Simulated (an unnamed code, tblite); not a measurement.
# The cluster TiSe2: spin states and exact exchange

Is the singlet the ground state of the cluster TiSe2? Other spin states are computed and compared level by level.

Computed with the unnamed code, Gaussian basis. Level: as each input shows.

The runs, in order: triplet, relaxed (GFN1-xTB, GFN2-xTB, PBE0-D4/def2-TZVP, PBE-D4/def2-TZVP, r2SCAN-D4/def2-TZVP, r2SCANh-D4/def2-TZVP, B2PLYP/def2-TZVP, ωB97M-V/def2-TZVP, PBE-QIDH/def2-TZVP, BLYP-D4/def2-TZVP, PBE+5HF/def2-TZVP, PBE+10HF/def2-TZVP, PBE+15HF/def2-TZVP, PBE+35HF/def2-TZVP, PBE+50HF/def2-TZVP, MP2/def2-TZVP, RPA/def2-TZVP); quintet, relaxed (GFN1-xTB, GFN2-xTB, PBE0-D4/def2-TZVP, PBE-D4/def2-TZVP, r2SCAN-D4/def2-TZVP, r2SCANh-D4/def2-TZVP, B2PLYP/def2-TZVP, ωB97M-V/def2-TZVP, PBE-QIDH/def2-TZVP, BLYP-D4/def2-TZVP, PBE+5HF/def2-TZVP, PBE+10HF/def2-TZVP, PBE+15HF/def2-TZVP, PBE+35HF/def2-TZVP, PBE+50HF/def2-TZVP, MP2/def2-TZVP, RPA/def2-TZVP); broken-symmetry singlet, at the geometry of the singlet (PBE0-D4/def2-TZVP, PBE-D4/def2-TZVP, r2SCAN-D4/def2-TZVP); the singlet's energies come from earlier runs.

2 further runs of the same task are left out: 1 that didn't finish, 1 set aside as unsound or not needed. Runs told in other sessions of the task aren't counted.

## Step 1: The structure

The geometry is that of the singlet, from an earlier relaxation (r2SCAN-D4/def2-TZVP). At that level it is the lowest of the isomers that a small search found.

3 atoms, charge 0, spin multiplicity 1.

Atoms are counted from 1 here; the program's logs count them from 0.

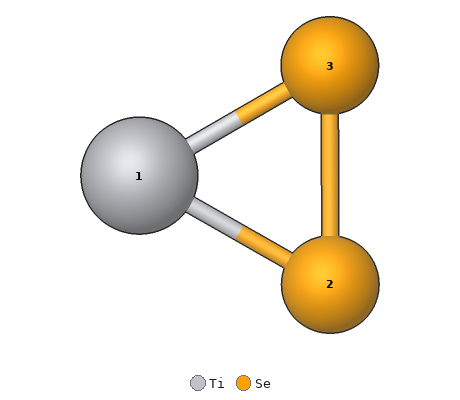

The structure; titanium light grey, selenium orange; atoms are numbered from 1 in the order of the file.

Coordinates:

```xyz
3

Ti   -0.86928    1.05233    0.04248
Se   -0.45892   -1.25473   -0.25705
Se    1.32820    0.20240    0.21457
```

No spin-orbit coupling is included.

## Step 2: Relaxing the triplet

Input file in.yaml:

```yaml
crystal:
  periodic: [false, false, false]
  atoms:
    - {symbol: Ti, position_ang: [-0.869280, 1.052334, 0.042483]}
    - {symbol: Se, position_ang: [-0.458923, -1.254731, -0.257054]}
    - {symbol: Se, position_ang: [1.328203, 0.202397, 0.214571]}
basis:
  gaussian: {orbitals: def2-TZVP}
magnetization: {spin_polarized: true, initial_magnetization: 2}
hamiltonian: {xc: r2scan, dispersion: d4}
scf: {lower_state_search: "off"}
output: {orbitals: {seedname: orbitals}}
relax: {f_tol: 0.02, max_steps: 100}
```

Command:

```
$ dft run in.yaml --threads 4 --pin off --events-out ev --progress --plain --max-ram 3916MiB
```

Standard output, shortened:

```text
Functional definition: r2SCAN
  name "r2SCAN"
  cite "Furness, Kaplan, Ning, Perdew & Sun, J. Phys. Chem. Lett. 11, 8208 (2020) doi:10.1021/acs.jpclett.0c02405"
  cite "Furness, Kaplan, Ning, Perdew & Sun, J. Phys. Chem. Lett. 11, 9248 (2020) doi:10.1021/acs.jpclett.0c03077"
  parent r2scan
[...]
1187 factors; their error is unknown
[...]
mean field -153813.57781966 eV, -5652.5447262848 hartree, gradient 8.3e-6 eV, S^2 2.055756; 0 other end points of the search recorded, 0 dependent functions left out
[...]
reference -153813.57783761 eV, -5652.5447269444 hartree; 46, 44 occupied and 95, 97 virtual orbitals, 1187 factors
[...]
relax step   3: F+E_penalty+E_count = -153813.62756362 eV  Δ(F+E_penalty+E_count) = -9.258e-5 eV  max|allowed force component| = 5.499e-4 eV/Å  Δτ_max = 0.0020 Å  (27 SCF iters, accepted)
Total energy: -153813.62758145 eV, -5652.5465549970 hartree
Atom 0 at    -0.886121     1.072746     0.043310 Å, force    -0.000407     0.000550     0.000029 eV/Å
Atom 1 at    -0.465887    -1.277499    -0.261530 Å, force     0.000328    -0.000216     0.000012 eV/Å
Atom 2 at     1.352009     0.204753     0.218220 Å, force     0.000079    -0.000334    -0.000041 eV/Å
Dipole moment:    -0.848648     1.027379     0.041478 e Å
Checks for a lower state left out: stability, starts, cluster_reference, orbital_swaps, neighbouring_geometries, increment
```

Wall time 8.5 s (4 threads of INTEL XEON PLATINUM 8581C at 2.10GHz, shared host).

The steps of the relaxation:

| step | energy from step 1 (eV) | largest force component (eV/Å) |
| --- | --- | --- |
| 1 | 0.0000 | 0.7628 |
| 2 | -0.0292 | 0.0300 |
| 3 | -0.0292 | 0.0006 |

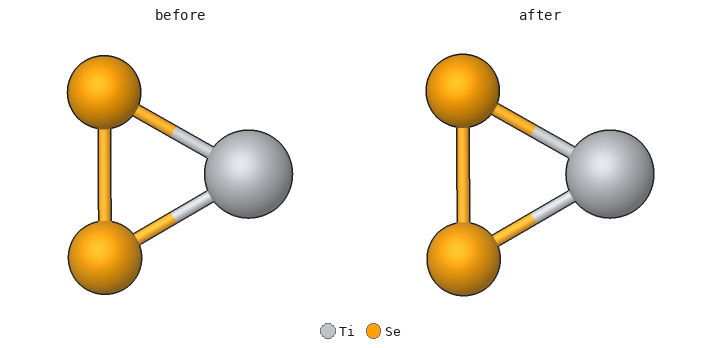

The geometry before (left) and after (right).

Close pairs (by a distance rule), those that changed most:

| bond | before (Å) | after (Å) | change (Å) |
| --- | --- | --- | --- |
| Ti1–Se2 | 2.362 | 2.407 | +0.045 |
| Ti1–Se3 | 2.362 | 2.407 | +0.045 |
| Se2–Se3 | 2.354 | 2.394 | +0.041 |

## Step 3: Triplet, first pass, PBE0-D4/def2-SVP

start.molden holds the orbitals of an earlier run on this state, given as this run's starting guess.

Input file in.yaml:

```yaml
crystal:
  periodic: [false, false, false]
  atoms:
    - {symbol: Ti, position_ang: [-0.886121, 1.072746, 0.043310]}
    - {symbol: Se, position_ang: [-0.465887, -1.277499, -0.261530]}
    - {symbol: Se, position_ang: [1.352009, 0.204753, 0.218220]}
basis:
  gaussian: {orbitals: def2-SVP, initial_orbitals: start.molden}
magnetization: {spin_polarized: true, initial_magnetization: 2}
hamiltonian: {xc: pbe0, dispersion: d4}
output: {orbitals: {seedname: orbitals}}
```

Same command.

Standard output, shortened:

```text
Functional definition: PBE0
  name "PBE0"
  cite "Adamo & Barone, J. Chem. Phys. 110, 6158 (1999) doi:10.1063/1.478522"
  cite "Perdew, Burke & Ernzerhof, Phys. Rev. Lett. 77, 3865 (1996) doi:10.1103/PhysRevLett.77.3865"
  parent pbe
[...]
964 factors; integrals over basis functions are off by at most 6.5e-4 eV
[...]
mean field -153774.92342626 eV, -5651.1242035283 hartree, gradient 3.1e-6 eV, S^2 2.037902; 4 other end points of the search recorded, 0 dependent functions left out
reference -153774.92346499 eV, -5651.1242049517 hartree; 46, 44 occupied and 49, 51 virtual orbitals, 964 factors
Total energy: -153775.02329351 eV, -5651.1278735820 hartree
```

Wall time 5.5 s (4 threads of INTEL XEON PLATINUM 8581C at 2.10GHz, shared host).

From the report: HOMO -5.07 eV, LUMO -2.37 eV (over both spins); ⟨S²⟩ 2.038 (pure: 2.00).

## Step 4: Triplet, GFN1-xTB

Tight binding, by tblite at 300 K electronic temperature and without a spin-polarisation term:

```python
tblite.interface.Calculator('GFN1-xTB', numbers, positions, charge=0, uhf=2).singlepoint()
```

Energy -215.5311 eV.

## Step 5: Triplet, GFN2-xTB

Tight binding, by tblite at 300 K electronic temperature and without a spin-polarisation term:

```python
tblite.interface.Calculator('GFN2-xTB', numbers, positions, charge=0, uhf=2).singlepoint()
```

Energy -214.0481 eV.

## Step 6: Triplet, PBE0-D4/def2-TZVP

in.yaml, as its differences from that of step 3:

```diff
@@ -7,5 +7,6 @@
 basis:
-  gaussian: {orbitals: def2-SVP, initial_orbitals: start.molden}
+  gaussian: {orbitals: def2-TZVP, initial_orbitals: start.molden}
 magnetization: {spin_polarized: true, initial_magnetization: 2}
 hamiltonian: {xc: pbe0, dispersion: d4}
+scf: {omitted_lower_state_checks: [starts]}
 output: {orbitals: {seedname: orbitals}}
```

Same command.

Standard output, shortened:

```text
Functional definition: PBE0
  name "PBE0"
  cite "Adamo & Barone, J. Chem. Phys. 110, 6158 (1999) doi:10.1063/1.478522"
  cite "Perdew, Burke & Ernzerhof, Phys. Rev. Lett. 77, 3865 (1996) doi:10.1103/PhysRevLett.77.3865"
  parent pbe
[...]
1053 factors; integrals over basis functions are off by at most 7.6e-4 eV
[...]
mean field -153794.04570589 eV, -5651.8269343432 hartree, gradient 4.2e-6 eV, S^2 2.039243; 0 other end points of the search recorded, 0 dependent functions left out
reference -153794.04573381 eV, -5651.8269353693 hartree; 46, 44 occupied and 95, 97 virtual orbitals, 1053 factors
Total energy: -153794.14556233 eV, -5651.8306039996 hartree
Checks for a lower state left out: starts
```

Wall time 6.5 s (4 threads of INTEL XEON PLATINUM 8581C at 2.10GHz, shared host); peak memory 0.56 GiB.

HOMO -5.33 eV, LUMO -2.57 eV (over both spins); ⟨S²⟩ 2.039 (pure: 2.00).

## Step 7: Triplet, PBE-D4/def2-TZVP

in.yaml, as its differences from that of step 6:

```diff
@@ -9,3 +9,3 @@
 magnetization: {spin_polarized: true, initial_magnetization: 2}
-hamiltonian: {xc: pbe0, dispersion: d4}
+hamiltonian: {xc: pbe, dispersion: d4}
 scf: {omitted_lower_state_checks: [starts]}
```

Same command.

Standard output, shortened:

```text
Functional definition: PBE
  name "PBE"
  cite "Perdew, Burke & Ernzerhof, Phys. Rev. Lett. 77, 3865 (1996) doi:10.1103/PhysRevLett.77.3865"
  parent pbe
[...]
1187 factors; their error is unknown
[...]
mean field -153789.52999124 eV, -5651.6609848908 hartree, gradient 4.8e-6 eV, S^2 2.056063; 0 other end points of the search recorded, 0 dependent functions left out
reference -153789.53002969 eV, -5651.6609863036 hartree; 46, 44 occupied and 95, 97 virtual orbitals, 1187 factors
Total energy: -153789.64867884 eV, -5651.6653465796 hartree
Checks for a lower state left out: starts
```

Wall time 4.3 s (4 threads of INTEL XEON PLATINUM 8581C at 2.10GHz, shared host).

From the report: HOMO -3.67 eV, LUMO -3.25 eV (over both spins); ⟨S²⟩ 2.056 (pure: 2.00).

## Step 8: Triplet, r2SCAN-D4/def2-TZVP

in.yaml, as its differences from that of step 7:

```diff
@@ -9,3 +9,3 @@
 magnetization: {spin_polarized: true, initial_magnetization: 2}
-hamiltonian: {xc: pbe, dispersion: d4}
+hamiltonian: {xc: r2scan, dispersion: d4}
 scf: {omitted_lower_state_checks: [starts]}
```

Launched as before.

Standard output, shortened:

```text
Functional definition: r2SCAN
  name "r2SCAN"
  cite "Furness, Kaplan, Ning, Perdew & Sun, J. Phys. Chem. Lett. 11, 8208 (2020) doi:10.1021/acs.jpclett.0c02405"
  cite "Furness, Kaplan, Ning, Perdew & Sun, J. Phys. Chem. Lett. 11, 9248 (2020) doi:10.1021/acs.jpclett.0c03077"
  parent r2scan
[...]
1187 factors; their error is unknown
[...]
mean field -153813.60708198 eV, -5652.5458016554 hartree, gradient 7.0e-6 eV, S^2 2.061096; 0 other end points of the search recorded, 0 dependent functions left out
reference -153813.60709981 eV, -5652.5458023106 hartree; 46, 44 occupied and 95, 97 virtual orbitals, 1187 factors
Total energy: -153813.62758145 eV, -5652.5465549970 hartree
Checks for a lower state left out: starts
```

It took 11 s on 4 threads of INTEL XEON PLATINUM 8581C at 2.10GHz, shared host.

HOMO -4.06 eV, LUMO -3.02 eV (over both spins); ⟨S²⟩ 2.061 (pure: 2.00).

## Step 9: Triplet, r2SCANh-D4/def2-TZVP

in.yaml, as its differences from that of step 8:

```diff
@@ -9,3 +9,3 @@
 magnetization: {spin_polarized: true, initial_magnetization: 2}
-hamiltonian: {xc: r2scan, dispersion: d4}
+hamiltonian: {xc: {name: r2SCANh}, dispersion: d4}
 scf: {omitted_lower_state_checks: [starts]}
```

The command is unchanged.

Standard output, shortened:

```text
Functional definition: r2SCANh
  name "r2SCANh"
  cite "Bursch, Neugebauer, Ehlert & Grimme, J. Chem. Phys. 156, 134105 (2022) doi:10.1063/5.0086040"
  cite "Furness, Kaplan, Ning, Perdew & Sun, J. Phys. Chem. Lett. 11, 8208 (2020) doi:10.1021/acs.jpclett.0c02405"
  cite "Furness, Kaplan, Ning, Perdew & Sun, J. Phys. Chem. Lett. 11, 9248 (2020) doi:10.1021/acs.jpclett.0c03077"
  parent r2scan
[...]
1053 factors; integrals over basis functions are off by at most 7.6e-4 eV
[...]
mean field -153813.11605996 eV, -5652.5277569290 hartree, gradient 7.0e-6 eV, S^2 2.052012; 0 other end points of the search recorded, 0 dependent functions left out
reference -153813.11607586 eV, -5652.5277575130 hartree; 46, 44 occupied and 95, 97 virtual orbitals, 1053 factors
Total energy: -153813.13999387 eV, -5652.5286364837 hartree
Checks for a lower state left out: starts
```

It took 14 s on 4 threads of INTEL XEON PLATINUM 8581C at 2.10GHz, shared host; peak memory 0.65 GiB.

Report: HOMO -4.74 eV, LUMO -2.78 eV (over both spins); ⟨S²⟩ 2.052 (pure: 2.00).

## Step 10: Triplet, B2PLYP/def2-TZVP

in.yaml, as its differences from that of step 9:

```diff
@@ -9,4 +9,3 @@
 magnetization: {spin_polarized: true, initial_magnetization: 2}
-hamiltonian: {xc: {name: r2SCANh}, dispersion: d4}
+hamiltonian: {xc: {name: B2PLYP}}
 scf: {omitted_lower_state_checks: [starts]}
-output: {orbitals: {seedname: orbitals}}
```

Same command.

Standard output, shortened:

```text
Functional definition: B2PLYP
  name "B2PLYP"
  cite "Grimme, J. Chem. Phys. 124, 034108 (2006) doi:10.1063/1.2148954"
  cite "Becke, Phys. Rev. A 38, 3098 (1988) doi:10.1103/PhysRevA.38.3098"
  cite "Lee, Yang & Parr, Phys. Rev. B 37, 785 (1988) doi:10.1103/PhysRevB.37.785"
[...]
1053 factors; integrals over basis functions are off by at most 7.6e-4 eV
[...]
mean field -153781.85994771 eV, -5651.3791159898 hartree, gradient 6.2e-6 eV, S^2 2.020254; 0 other end points of the search recorded, 0 dependent functions left out
23 core orbitals not correlated: weight in the atoms' cores, before any rotation towards them, 1.000 or more for the frozen orbitals, at most 0.000 for the correlated occupied ones
reference -153781.86007476 eV, -5651.3791206587 hartree; 23, 21 occupied and 95, 97 virtual orbitals, 1053 factors
second order -27.25970889 eV of doubles, -0.00000000 eV of singles
Total energy: -153789.22019616 eV, -5651.6496001313 hartree
Checks for a lower state left out: starts
```

Run time: 6 s. Hardware: 4 threads of INTEL XEON PLATINUM 8581C at 2.10GHz, shared host; peak memory 0.55 GiB.

⟨S²⟩ 2.020 (pure: 2.00).

## Step 11: Triplet, ωB97M-V/def2-TZVP

in.yaml, as its differences from that of step 10:

```diff
@@ -9,3 +9,4 @@
 magnetization: {spin_polarized: true, initial_magnetization: 2}
-hamiltonian: {xc: {name: B2PLYP}}
+hamiltonian: {xc: {name: wB97M-V}}
 scf: {omitted_lower_state_checks: [starts]}
+output: {orbitals: {seedname: orbitals}}
```

Launched as before.

Standard output:

```text
Functional definition: wB97M-V
  name "wB97M-V"
  cite "Mardirossian & Head-Gordon, J. Chem. Phys. 144, 214110 (2016) doi:10.1063/1.4952647"
  cite "Becke, J. Chem. Phys. 107, 8554 (1997) doi:10.1063/1.475007"
  cite "Vydrov & Van Voorhis, J. Chem. Phys. 133, 244103 (2010) doi:10.1063/1.3521275"
  # Of w^i u^j: cxij and so on, Table III.
  parameter omega = 0.3/bohr
  parameter cx = 0.15
  parameter cx01 = 1.007
  parameter cx10 = 0.259
  parameter css00 = 0.443
  parameter css04 = -1.437
  parameter css10 = -4.535
  parameter css20 = -3.390
  parameter css43 = 4.278
  parameter cos00 = 1.000
  parameter cos10 = 1.358
  parameter cos20 = 2.924
  parameter cos21 = -8.812
  parameter cos60 = -1.390
  parameter cos61 = 9.142
  parameter b = 6.0
  parameter c = 0.01
  gx(w, u) = 1 - cx + cx01*u + cx10*w
  gss(w, u) = css00 + css04*u^4 + css10*w + css20*w^2 + css43*w^4*u^3
  gos(w, u) = cos00 + cos10*w + (cos20 + cos21*u)*w^2 + (cos60 + cos61*u)*w^6
  exchange = spin_sum(e_x_unif_sr(omega)*gx(b97_w, b97_u_x)) + cx*exact_x_sr(omega) + exact_x_lr(omega)
  correlation = spin_sum(e_c_pw_mod_same_spin*gss(b97_w, b97_u_same))
      + integral(e_c_pw_mod_opposite_spin*gos(b97_w_opposite, b97_u_opposite)) + vv10(b, c)
these checks for a lower state are left out or cut short: starts
1053 factors; integrals over basis functions are off by at most 7.6e-4 eV
209 factors; integrals over basis functions are off by at most 1.1e-4 eV
mean field evaluation 1: about -153805.7934 eV, gradient 5.9e0 eV
mean field evaluation 2: about -153805.8848 eV, gradient 2.2e-1 eV
mean field evaluation 4: about -153805.9351 eV, gradient 1.7e-2 eV
mean field evaluation 8: about -153805.9351 eV, gradient 2.1e-5 eV
mean field -153805.93508600 eV, -5652.2638610034 hartree, gradient 3.7e-6 eV, S^2 2.019155; 0 other end points of the search recorded, 0 dependent functions left out
reference -153805.93512676 eV, -5652.2638625011 hartree; 46, 44 occupied and 95, 97 virtual orbitals, 1053 factors
Total energy: -153805.93512676 eV, -5652.2638625011 hartree
Checks for a lower state left out: starts
```

It took 16 s on 4 threads of INTEL XEON PLATINUM 8581C at 2.10GHz, shared host; peak memory 0.84 GiB.

Report: HOMO -7.22 eV, LUMO -1.39 eV (over both spins); ⟨S²⟩ 2.019 (pure: 2.00).

## Step 12: Triplet, PBE-QIDH/def2-TZVP

in.yaml, as its differences from that of step 11:

```diff
@@ -9,4 +9,3 @@
 magnetization: {spin_polarized: true, initial_magnetization: 2}
-hamiltonian: {xc: {name: wB97M-V}}
+hamiltonian: {xc: {name: PBE-QIDH}}
 scf: {omitted_lower_state_checks: [starts]}
-output: {orbitals: {seedname: orbitals}}
```

Same command.

Standard output, shortened:

```text
Functional definition: PBE-QIDH
  name "PBE-QIDH"
  cite "Brémond, Sancho-García, Pérez-Jiménez & Adamo, J. Chem. Phys. 141, 031101 (2014) doi:10.1063/1.4890314"
  cite "Perdew, Burke & Ernzerhof, Phys. Rev. Lett. 77, 3865 (1996) doi:10.1103/PhysRevLett.77.3865"
[...]
1053 factors; integrals over basis functions are off by at most 7.6e-4 eV
[...]
mean field -153764.61906667 eV, -5650.7455252978 hartree, gradient 5.5e-6 eV, S^2 2.023009; 0 other end points of the search recorded, 0 dependent functions left out
23 core orbitals not correlated: weight in the atoms' cores, before any rotation towards them, 1.000 or more for the frozen orbitals, at most 0.000 for the correlated occupied ones
reference -153764.61907767 eV, -5650.7455257021 hartree; 23, 21 occupied and 95, 97 virtual orbitals, 1053 factors
second order -24.86202120 eV of doubles, -0.00000000 eV of singles
Total energy: -153772.90641807 eV, -5651.0500798444 hartree
Checks for a lower state left out: starts
```

It took 7 s on 4 threads of INTEL XEON PLATINUM 8581C at 2.10GHz, shared host; peak memory 0.55 GiB.

Report: ⟨S²⟩ 2.023 (pure: 2.00).

## Step 13: Triplet, BLYP-D4/def2-TZVP

in.yaml, as its differences from that of step 12:

```diff
@@ -9,3 +9,4 @@
 magnetization: {spin_polarized: true, initial_magnetization: 2}
-hamiltonian: {xc: {name: PBE-QIDH}}
+hamiltonian: {xc: {name: BLYP}, dispersion: d4}
 scf: {omitted_lower_state_checks: [starts]}
+output: {orbitals: {seedname: orbitals}}
```

Launched as before.

Standard output, shortened:

```text
Functional definition: BLYP
  name "BLYP"
  cite "Becke, Phys. Rev. A 38, 3098 (1988) doi:10.1103/PhysRevA.38.3098"
  cite "Lee, Yang & Parr, Phys. Rev. B 37, 785 (1988) doi:10.1103/PhysRevB.37.785"
[...]
1187 factors; their error is unknown
[...]
mean field -153817.86032360 eV, -5652.7021054018 hartree, gradient 9.7e-6 eV, S^2 2.035790; 0 other end points of the search recorded, 0 dependent functions left out
reference -153817.86058915 eV, -5652.7021151607 hartree; 46, 44 occupied and 95, 97 virtual orbitals, 1187 factors
Total energy: -153818.10713878 eV, -5652.7111756924 hartree
Checks for a lower state left out: starts
```

Run time: 4.1 s. Hardware: 4 threads of INTEL XEON PLATINUM 8581C at 2.10GHz, shared host.

From the report: HOMO -3.55 eV, LUMO -3.05 eV (over both spins); ⟨S²⟩ 2.036 (pure: 2.00).

## Step 14: Triplet, PBE+5HF/def2-TZVP

in.yaml, as its differences from that of step 13:

```diff
@@ -9,3 +9,3 @@
 magnetization: {spin_polarized: true, initial_magnetization: 2}
-hamiltonian: {xc: {name: BLYP}, dispersion: d4}
+hamiltonian: {xc: {text: "exchange = 0.95*pbe_x + 0.05*exact_x\ncorrelation = pbe_c"}}
 scf: {omitted_lower_state_checks: [starts]}
```

The command is unchanged.

Standard output, shortened:

```text
Functional definition: unnamed
[...]
1053 factors; integrals over basis functions are off by at most 7.6e-4 eV
[...]
mean field -153790.39264825 eV, -5651.6926869509 hartree, gradient 3.6e-6 eV, S^2 2.054585; 0 other end points of the search recorded, 0 dependent functions left out
reference -153790.39268462 eV, -5651.6926882875 hartree; 46, 44 occupied and 95, 97 virtual orbitals, 1053 factors
Total energy: -153790.39268462 eV, -5651.6926882875 hartree
Checks for a lower state left out: starts
```

Wall time 4.6 s (4 threads of INTEL XEON PLATINUM 8581C at 2.10GHz, shared host).

From the report: HOMO -4.01 eV, LUMO -2.99 eV (over both spins); ⟨S²⟩ 2.055 (pure: 2.00).

## Step 15: Triplet, PBE+10HF/def2-TZVP

in.yaml, as its differences from that of step 14:

```diff
@@ -9,3 +9,3 @@
 magnetization: {spin_polarized: true, initial_magnetization: 2}
-hamiltonian: {xc: {text: "exchange = 0.95*pbe_x + 0.05*exact_x\ncorrelation = pbe_c"}}
+hamiltonian: {xc: {text: "exchange = 0.90*pbe_x + 0.10*exact_x\ncorrelation = pbe_c"}}
 scf: {omitted_lower_state_checks: [starts]}
```

Launched as before.

Standard output, shortened:

```text
Functional definition: unnamed
[...]
1053 factors; integrals over basis functions are off by at most 7.6e-4 eV
[...]
mean field -153791.27562124 eV, -5651.7251356098 hartree, gradient 3.7e-6 eV, S^2 2.051592; 0 other end points of the search recorded, 0 dependent functions left out
reference -153791.27565552 eV, -5651.7251368699 hartree; 46, 44 occupied and 95, 97 virtual orbitals, 1053 factors
Total energy: -153791.27565552 eV, -5651.7251368699 hartree
Checks for a lower state left out: starts
```

Run time: 5.5 s. Hardware: 4 threads of INTEL XEON PLATINUM 8581C at 2.10GHz, shared host; peak memory 0.56 GiB.

Report: HOMO -4.36 eV, LUMO -2.88 eV (over both spins); ⟨S²⟩ 2.052 (pure: 2.00).

## Step 16: Triplet, PBE+15HF/def2-TZVP

in.yaml, as its differences from that of step 15:

```diff
@@ -9,3 +9,3 @@
 magnetization: {spin_polarized: true, initial_magnetization: 2}
-hamiltonian: {xc: {text: "exchange = 0.90*pbe_x + 0.10*exact_x\ncorrelation = pbe_c"}}
+hamiltonian: {xc: {text: "exchange = 0.85*pbe_x + 0.15*exact_x\ncorrelation = pbe_c"}}
 scf: {omitted_lower_state_checks: [starts]}
```

Same command.

Standard output, shortened:

```text
Functional definition: unnamed
[...]
1053 factors; integrals over basis functions are off by at most 7.6e-4 eV
[...]
mean field -153792.17898558 eV, -5651.7583336373 hartree, gradient 4.0e-6 eV, S^2 2.047645; 0 other end points of the search recorded, 0 dependent functions left out
reference -153792.17901778 eV, -5651.7583348204 hartree; 46, 44 occupied and 95, 97 virtual orbitals, 1053 factors
Total energy: -153792.17901778 eV, -5651.7583348204 hartree
Checks for a lower state left out: starts
```

Wall time 5.5 s (4 threads of INTEL XEON PLATINUM 8581C at 2.10GHz, shared host); peak memory 0.56 GiB.

HOMO -4.71 eV, LUMO -2.77 eV (over both spins); ⟨S²⟩ 2.048 (pure: 2.00).

(Part 1 of 3 ends here.)

Hardware used for the timed runs behind this: 1 to 4 threads of Intel Xeon Platinum 8581C. The machines were shared, and the unnamed code was a development build.
